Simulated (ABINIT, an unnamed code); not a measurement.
# Excitons of KBr (Fm-3m): kernels and approximations, part 3 of 3

Aim: the absorption spectrum of KBr (Fm-3m) with electron-hole interaction, and what each part of the kernel does.

ABINIT 10.8.3 and the unnamed code; LDA and many-body steps on it, plane waves. Known limits of the many-body steps: not at the basis limit; no spin-orbit coupling; bindings not settled in the k mesh.

So far. Step 9 (Dielectric constant by perturbation theory): The field response gives a mean ε∞ of 2.63, which the model screening below takes as its input. Step 11 (Empty states on the mesh, 4×4×4 mesh, 22 bands): On this mesh the gap is 4.167 eV.

## (13) Empty states on the mesh, 6×6×6 mesh, 22 bands

This step: DFT, LDA, plane waves, norm-conserving pseudopotentials.

run.abi

```
acell 3*1.0 Angstrom
rprim 
  0.000000000000 3.300000000000 3.300000000000
  3.300000000000 -0.000000000000 3.300000000000
  3.300000000000 3.300000000000 0.000000000000
ntypat 2
znucl 19 35
natom 2
typat 1 2
xred 
  0.000000000000 0.000000000000 0.000000000000
  0.500000000000 0.500000000000 0.500000000000
pp_dirpath "pseudos"
pseudos "K.upf, Br.upf"
ecut 32
ngkpt 6 6 6
nshiftk 1
shiftk 0.11 0.21 0.31
kptopt 3
chksymbreak 0
iscf -2
irdden 1
istwfk *1
nband 22
nbdbuf 4
tolwfr 1e-09
nstep 60
prtvol 0
indata_prefix "in"
outdata_prefix "out"
tmpdata_prefix "tmp"
```

The run is started by

```sh
> OMP_NUM_THREADS=1 mpirun -n 4 abinit run.abi > log
```

Numbers of over 12 decimals in the logs are rounded to 6 here.

Output:

```text
.Version 10.8.3 of ABINIT. v10.8.2 released Aug 2026.

 Symmetries : space group Fm -3 m (#225); Bravais cF (face-center cubic)
[... echo of the input left out ...]
== DATASET  1 ==================================================================
-   mpi_nproc: 4, omp_nthreads: 1 (-1 if OMP is not activated)

--- !DatasetInfo
iteration_state: {dtset: 1, }
dimensions: {natom: 2, nkpt: 216, mband: 22, nsppol: 1, nspinor: 1, nspden: 1, mpw: 4238, }
cutoff_energies: {ecut:  32.0, pawecutdg:  -1.0, }
[...]
-1.01644   -0.46204   -0.41643   -0.41641   -0.41622   -0.00871   -0.00766   -0.00760
   0.14282    0.26175    0.26399    0.26444    0.29563    0.29640    0.40677    0.52878
   0.53024    0.54010    0.54662    0.56195    0.56446    0.63212
 prteigrs : prtvol=0 or 1, do not print more k-points.

== END DATASET(S) ==============================================================
================================================================================

 -outvars: echo values of variables after computation  --------
            nband          22
             nkpt         216
          spgroup         225
 [... the other variables as echoed above ...]

 Calculation completed.
```

This step gave:

- gap: 4.093 eV
- k of the valence top: 0.0183, 0.035, 0.0517
- k of the conduction bottom: 0.0183, 0.035, 0.0517
- least direct gap: 4.093 eV
- k points computed: 216
- lowest point of the top converged band, above the valence top: 12.98 eV

On this mesh the gap is 4.093 eV.

## (14) Denser, shifted k mesh (6×6×6)

This step: Bethe-Salpeter equation on LDA with a scissors shift, plane waves, norm-conserving pseudopotentials.

Edit run.abi of step 13 so:

```diff
@@ -20,10 +20,23 @@
 chksymbreak 0
-iscf -2
+istwfk *1
+occopt 1
+irdwfk 1
+optdriver 99
+bs_calctype 1
+mbpt_sciss 2.686 eV
+bs_loband 6
+nband 14
+bs_exchange_term 1
+bs_coulomb_term 21
+bs_coupling 0
+bs_algorithm 2
+bs_freq_mesh 0 13 0.1 eV
+zcut 0.15 eV
+ecuteps 3
+ecutwfn 16
+inclvkb 2
+mdf_epsinf 2.63
 irdden 1
-istwfk *1
-nband 22
-nbdbuf 4
-tolwfr 1e-09
-nstep 60
-prtvol 0
+bs_haydock_niter 300
+bs_haydock_tol -0.02 0
 indata_prefix "in"
```

Output:

```text
.Version 10.8.3 of ABINIT. v10.8.2 released Aug 2026.

 Symmetries : space group Fm -3 m (#225); Bravais cF (face-center cubic)
[... echo of the input left out ...]
== DATASET  1 ==================================================================
-   mpi_nproc: 4, omp_nthreads: 1 (-1 if OMP is not activated)

--- !DatasetInfo
iteration_state: {dtset: 1, }
dimensions: {natom: 2, nkpt: 216, mband: 14, nsppol: 1, nspinor: 1, nspden: 1, mpw: 1497, }
cutoff_energies: {ecut:  16.0, pawecutdg:  -1.0, }
[...]
0.1000   2.4674   0.0009   2.0749   0.0003   2.2993   0.0006
   0.2000   2.4683   0.0018   2.0753   0.0006   2.2999   0.0012
[...]
0.8000   2.4861   0.0073   2.0817   0.0026   2.3121   0.0050
   0.9000   2.4913   0.0082   2.0836   0.0029   2.3157   0.0056

== END DATASET(S) ==============================================================
================================================================================

 -outvars: echo values of variables after computation  --------
           etotal      0.0000000000E+00
            nband          14
             nkpt         216
          spgroup         225
 [... the other variables as echoed above ...]

 Calculation completed.
```

This step gave:

| Quantity | Value |
| --- | --- |
| direct gap of the transition levels | 6.779 eV |
| transitions in the window | 3888 |
| Coulomb term of one mesh cell | 0.6244 eV |

## (15) First band above the last

Edit run.abi of step 14 so:

```diff
@@ -15,6 +15,6 @@
 ecut 32
-ngkpt 6 6 6
+ngkpt 4 4 4
 nshiftk 1
-shiftk 0.11 0.21 0.31
-kptopt 3
+shiftk 0 0 0
+kptopt 1
 chksymbreak 0
@@ -26,17 +26,14 @@
 mbpt_sciss 2.686 eV
-bs_loband 6
-nband 14
+bs_loband 11
+nband 10
 bs_exchange_term 1
-bs_coulomb_term 21
+bs_coulomb_term 11
 bs_coupling 0
-bs_algorithm 2
-bs_freq_mesh 0 13 0.1 eV
+bs_algorithm 1
+bs_freq_mesh 0 10 0.1 eV
 zcut 0.15 eV
-ecuteps 3
+ecuteps 4
 ecutwfn 16
 inclvkb 2
-mdf_epsinf 2.63
-irdden 1
-bs_haydock_niter 300
-bs_haydock_tol -0.02 0
+irdscr 1
 indata_prefix "in"
```

Output:

```text
.Version 10.8.3 of ABINIT. v10.8.2 released Aug 2026.

 Symmetries : space group Fm -3 m (#225); Bravais cF (face-center cubic)
================================================================================
 Values of the parameters that define the memory need of the present run
     intxc =       0    ionmov =       0      iscf =       7    lmnmax =       6
     lnmax =       6     mgfft =      32  mpssoang =       3    mqgrid =    3001
     natom =       2  nloc_mem =       1    nspden =       1   nspinor =       1
    nsppol =       1      nsym =      48    n1xccc =    2501    ntypat =       2
    occopt =       1   xclevel =       1
-    mband =          10        mffmem =           1         mkmem =           2
       mpw =        1524          nfft =       32768          nkpt =           8
================================================================================
  Rough estimation (10% accuracy) of disk space for files :
================================================================================

--------------------------------------------------------------------------------
------------- Echo of variables that govern the present computation ------------
--------------------------------------------------------------------------------
 -outvars: echo values of preprocessed input variables --------
            acell      1.8897261259E+00  1.8897261259E+00  1.8897261259E+00 Bohr

     bs_algorithm           1
     bs_freq_mesh      0.00000000E+00  3.67493222E-01  3.67493222E-03 Hartree
        bs_loband          11
      chksymbreak           0
             ecut      1.60000000E+01 Hartree
          ecuteps      4.00000000E+00 Hartree
          ecutwfn      1.60000000E+01 Hartree
-          fftalg         312
           irdscr           1
[...]
Together with 48 symmetry operations and time-reversal symmetry
 yields    64 points in the full Brillouin Zone.

 vcoul_init : cutoff-mode = AUXILIARY_FUNCTION
 q-points for optical limit:   1
     1)      0.000010    0.000020    0.000030
 setmesh: FFT mesh size selected  =    24x   24x   24
          total number of points  =        13824

 ==== Fundamental parameters for the solution of the Bethe-Salpeter equation: ====
 Algorithm: Direct diagonalization.
 Dimension of the v, W matrices,  npweps  = 169
 Cutoff for the wavefunctions,    npwwfn  = 1459
 Number of k-points in the IBZ,   nkibz   = 8
 Highest empty band included,     nband   = 10
 === Spin UP ===
 Number of resonant transitions          0
 Lowest occupied state                   11
 Highest occupied state                  8
 Lowest unoccupied state                 9
 Highest unoccupied state                10
 Minimum frequency [eV]           Emin    =   0.00
 Maximum frequency [eV]           Emax    =  10.00
 Frequency step [eV]              dE      =   0.10
 Lorentzian broadening [eV]       eta     =   0.15
 RPA L0 with KS energies and KS wavefunctions
 Scissors operator energy [eV] =          2.69
 Local fields effects (v term) included
 Excitonic effects (W term) included
 Full W_GG' included
 W is read from an external SCR file
 Resonant-only calculation (Hermitian case)

 Calculating epsilon_Macro(q-->0,w), along the following directions:
 q = (  1.146047  0.000000  0.000000) [r.l.u.]
 q = (  0.000000  1.146047  0.000000) [r.l.u.]
 q = (  0.000000  0.000000  1.146047) [r.l.u.]
 q = (  0.000000  0.992506  0.992506) [r.l.u.]
 q = (  0.992506  0.000000  0.992506) [r.l.u.]
 q = (  0.992506  0.992506  0.000000) [r.l.u.]
 Number of electrons calculated from density =   15.9975; Expected =   16.0000
 average of density, n =  0.032983
 r_s =    1.9344
 omega_plasma =   17.5185 [eV]

. Writing resonant excitonic Hamiltonian on file out_BSR; file size=   0.00 [Gb].

--- !ERROR
message: |
    Wrong number of transitions: my_hsize= 0

--- !ERROR
message: |
    Wrong number of transitions: my_hsize= 0

--- from the log ---
Wrong number of transitions: my_hsize= 0
```

The run stopped with an error.

The program's words: Wrong number of transitions: my_hsize= 0

The fault put into this input: a window without a filled band.

## (16) The runs together

| run | mesh | transitions | broadening (eV) | direct gap (eV) | lowest state (eV) | binding (eV) | mesh cell's term (eV) | tallest peak (eV) | height |
| --- | --- | --- | --- | --- | --- | --- | --- | --- | --- |
| excitons | 4×4×4 | 1152 | 0.15 | 6.718 | 5.665 | 1.053 | 0.984 | 6.70 | 5.51 |
| triplet (no exchange term) | 4×4×4 | 384 | 0.15 | 6.718 | 5.631 | 1.087 | 0.984 | - | - |
| beyond Tamm-Dancoff | 4×4×4 | 384 | 0.15 | 6.718 | 5.670 | 1.048 | 0.984 | 6.80 | 5.17 |
| RPA with local fields (no direct term) | 4×4×4 | 1152 | 0.15 | 6.718 | - | - | - | 9.40 | 3.51 |
| model screening | 4×4×4 | 1152 | 0.15 | 6.718 | - | - | 0.937 | 6.90 | 6.07 |
| shifted k mesh (4×4×4) | 4×4×4 | 1152 | 0.15 | 6.854 | - | - | 0.937 | 10.40 | 4.80 |
| denser, shifted k mesh (6×6×6) | 6×6×6 | 3888 | 0.15 | 6.779 | - | - | 0.624 | 7.70 | 5.18 |

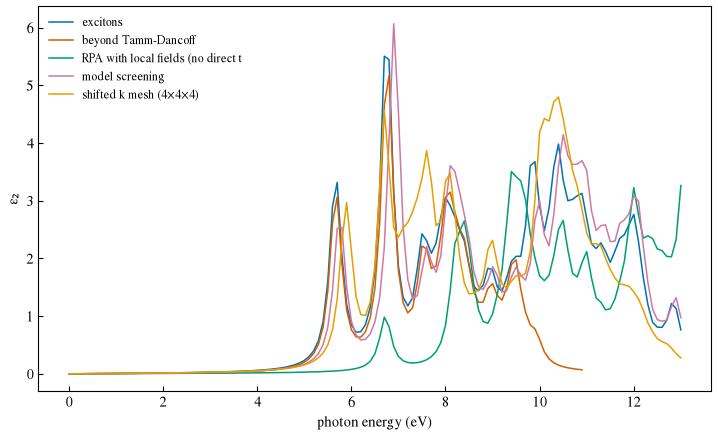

The spectra of the runs.

## (17) Summary of results

```json
{"excitons": "lowest state 5.665 eV (not settled in the k mesh)", "triplet (no exchange term)": "lowest state 5.631 eV (not settled in the k mesh)", "beyond Tamm-Dancoff": "lowest state 5.670 eV (not settled in the k mesh)", "RPA with local fields (no direct term)": "tallest peak 9.4 eV", "model screening": "tallest peak 6.9 eV", "shifted k mesh (4×4×4)": "tallest peak 10.4 eV", "denser, shifted k mesh (6×6×6)": "tallest peak 7.7 eV"}
```

In words: On the 4×4×4 mesh the lowest exciton lies at 5.665 eV, 1.053 eV below the direct gap; one cell of the mesh carries a screened Coulomb term of 0.98 eV, so this binding is not shown settled. Triplet (no exchange term), against «excitons (4×4×4)»: the lowest state moves by −0.035 eV (keys changed: nband, bs_exchange_term and bs_freq_mesh). Triplets are dark. Beyond Tamm-Dancoff, against «excitons (4×4×4)»: the lowest state stays within 0.01 eV (keys changed: nband, bs_coupling and bs_freq_mesh). RPA with local fields (no direct term), against «excitons (4×4×4)»: the tallest peak goes from 6.70 eV to 9.40 eV (keys changed: bs_coulomb_term, bs_algorithm, bs_haydock_niter and bs_haydock_tol). Model screening, against «excitons (4×4×4)»: the tallest peak goes from 6.70 eV to 6.90 eV (keys changed: bs_coulomb_term, bs_algorithm, irdscr, mdf_epsinf, irdden, bs_haydock_niter and bs_haydock_tol). Shifted k mesh (4×4×4), against «model screening (4×4×4)»: the tallest peak goes from 6.90 eV to 10.40 eV (keys changed: shiftk, kptopt and ecuteps). Denser, shifted k mesh (6×6×6), against «shifted k mesh (4×4×4)»: the tallest peak goes from 10.40 eV to 7.70 eV (keys changed: ngkpt). For «beyond Tamm-Dancoff» the program prints the energy to 0.01 eV alone, so further digits and smaller shifts mean nothing. A rigid shift treats all transitions alike. In the G0W0 table the openings from the upper filled bands to the empty bands at the same k run from +2.69 to +3.36 eV (median +3.36), where the shift is +2.69 eV, so peaks stand off by such differences. Lines within a few meV of each other can be one level split by numerical noise, or distinct levels. Screening is static and electronic alone, and only transitions inside the band window count. The many-body steps are scalar-relativistic: spin-orbit coupling is not in them.

[Paths, hosts, dates, memory and timing lines, banners, echoed tables and standing remarks are left out of the program output.]

[Logs are printed without paths, hosts, clocks, repeated set-up lines and the standing remarks that a program may print on its own settings, such as how far it seeks lower states.]

[Runs of the session that timed out or met a known fault of the program may be left out.]

[Hosts, paths, dates, database ids (printed as entryN), source tags and the programs' standing remarks are cut or masked in the printed files.]

[G0W0 gaps are taken among the corrected bands and points alone; a level outside them can change the order at an edge.]

[Where the unnamed code stands beside ABINIT at settings called matched, ABINIT's density can come from a denser mesh and the files from another edition; pairs whose starting gaps differed by over 0.03 eV were left out, so agreement reads better than it is.]
